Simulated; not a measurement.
## Electronic structure of YMn2 in real space

Input file:

```
crystal:
  lattice:
    - [0.0, 3.6133092428, 3.6133092428]
    - [3.6133092428, 0.0, 3.6133092428]
    - [3.6133092428, 3.6133092428, 0.0]
  atoms:
    - { symbol: "Y", position: [0.0, 0.0, 0.0] }
    - { symbol: "Y", position: [0.25, 0.25, 0.25] }
    - { symbol: Mn, position: [0.625, 0.625, 0.625], spin: -0.51 }
    - { symbol: Mn, position: [0.125, 0.625, 0.625], spin: -0.51 }
    - { symbol: Mn, position: [0.625, 0.625, 0.125], spin: -0.51 }
    - { symbol: Mn, position: [0.625, 0.125, 0.625], spin: -0.51 }
basis:
  ecutwfc: 420
kpoints:
  mp_grid: { grid: [8, 8, 8] }
hamiltonian:
  xc: pbe
scf:
  occupations: { method: gaussian, width: 0.1 }
output:
  forces: true
  stress: true
  eigenvalues: true
  populations: true
  write_density: true
  write_potential: true
  elf: true
  volumetric_format: npy
magnetization:
  spin_polarized: true
relax:
  adjacent_minimum: "off"
  f_tol: 0.005
  max_steps: 80
  cell: { stress_tol: 0.05 }
```

Run with:

```sh
dft run input.yaml --threads 1 --pin off --max-ram 2560MiB --backend cpu --events-out ev --progress --plain --runs-dir out
```

Below, planes, directions and counts refer to the conventional cell (a = 7.23 Å, b = 7.23 Å, c = 7.23 Å, α = 90.00°, β = 90.00°, γ = 90.00°).

Space group Fd-3m; spin-polarised.

Computed with DFT PBE, scalar-relativistic, plane waves, PAW.

In a PAW calculation such maps are meaningful between the atoms, not at the nuclei.

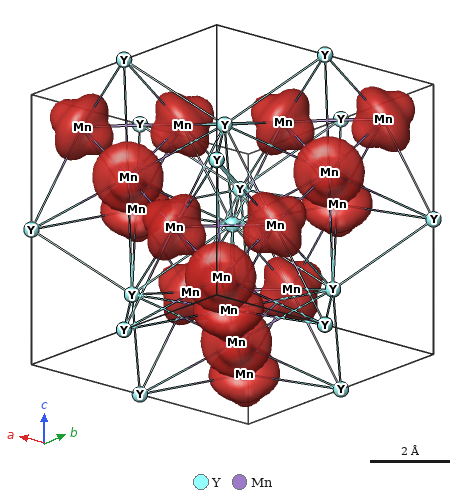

Figure 1. Isosurfaces of the spin density at +0.04 (blue) and −0.04 e/Å³ (red), seen at an oblique angle. Sticks mark near contacts.

**Where is the spin, and how is it ordered?**

The spin density sits on Mn: −0.5 μB (×16) in one cell of 24 atoms, with smaller moments on other sites: Y (up to +0.06 μB): parallel moments on the main sites in this solution. The cell of the calculation (6 atoms) carries 1.6 μB of net spin moment. Only one sign reaches the isovalue.

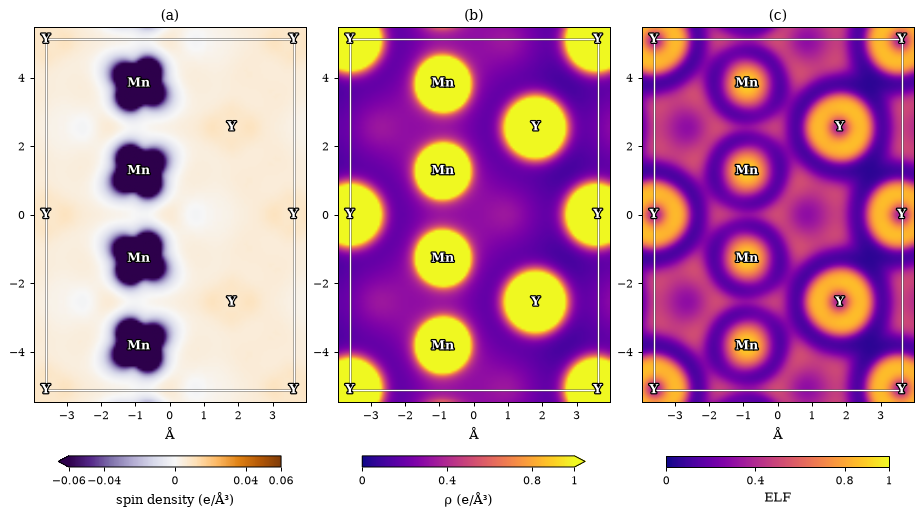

Figure 2. (a) spin density (up minus down); (b) valence charge density (pseudo); (c) electron localisation function on the (101) plane of the conventional cell.

**Interpret the plot.**

- The section cuts through Y and Mn sites.
- Mn–Mn (2.55 Å): ρ at the midpoint is about 0.33 e/Å³; the ELF is about 0.30 at the midpoint.
- Y–Mn (3.00 Å): ρ at the midpoint is about 0.19 e/Å³; the ELF is about 0.20 at the midpoint: no localised pair shows between them.
- Y–Y (3.13 Å): ρ at the midpoint is about 0.12 e/Å³; the ELF is about 0.05 at the midpoint (no localised pair shows between them).
- Between the atoms the lowest density in this plane is 0.12 e/Å³.
- The features right at Y and Mn lie inside the PAW spheres, where the map follows smoothed inner orbitals and isn't to be read closely.

**Does the calculation give a band gap?**

It is gapless in this calculation (a metal or semimetal).

Time and hardware: the PBE cell relaxation behind this (6 atoms in its input) took 54 s on one thread of Arm Neoverse V1, with a peak memory of 0.53 GiB. The host was shared with other jobs. The program was a development build.
